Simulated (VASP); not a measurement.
# Vibrational modes of SnSe

SnSe, orthorhombic, space group Pnma (No. 62); a = 11.366 Å, b = 4.122 Å and c = 4.312 Å. The arrows show how the atoms move in two of the vibrations at the zone centre; half a period later all arrows turn round. Modes computed with LDA in VASP (2 × 6 × 6 k-points), at the computed lattice constants.

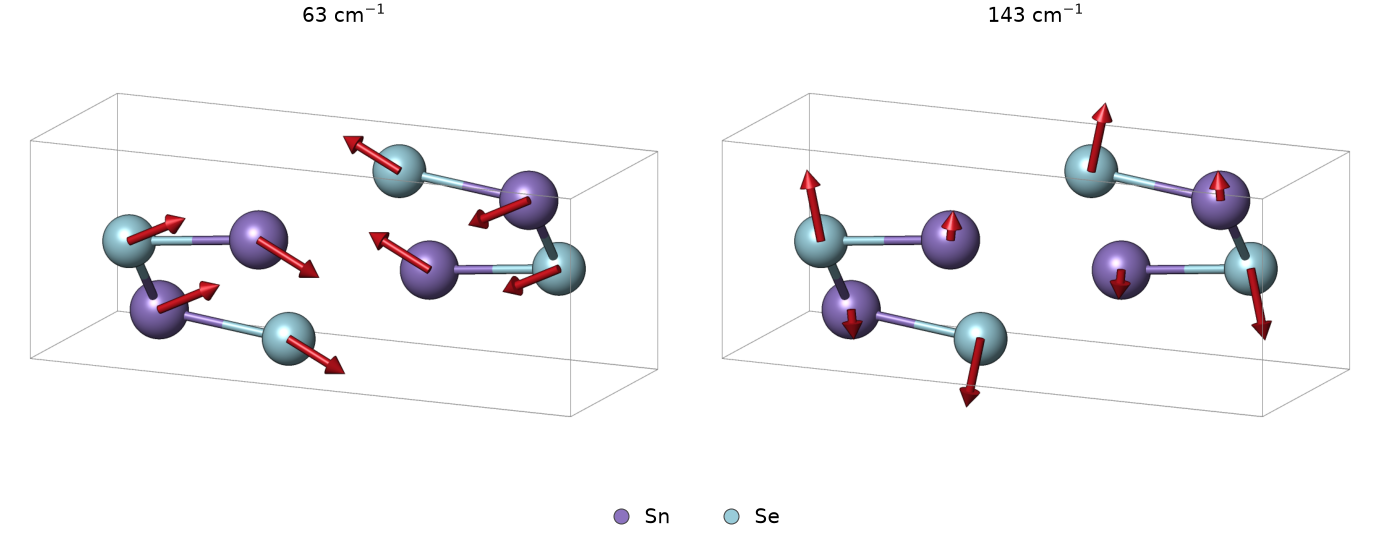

The mode at 63 cm⁻¹: Sn has 64 % of the kinetic energy. The mode at 143 cm⁻¹: Se has 79 % of the kinetic energy.

Measured cost: 5.1 min on 8 MPI ranks of Intel Xeon 6975P-C (Granite Rapids), shared host (VASP, finite displacements, LDA, SnSe, 8 atoms, k-mesh 2×6×6, cutoff 450 eV).
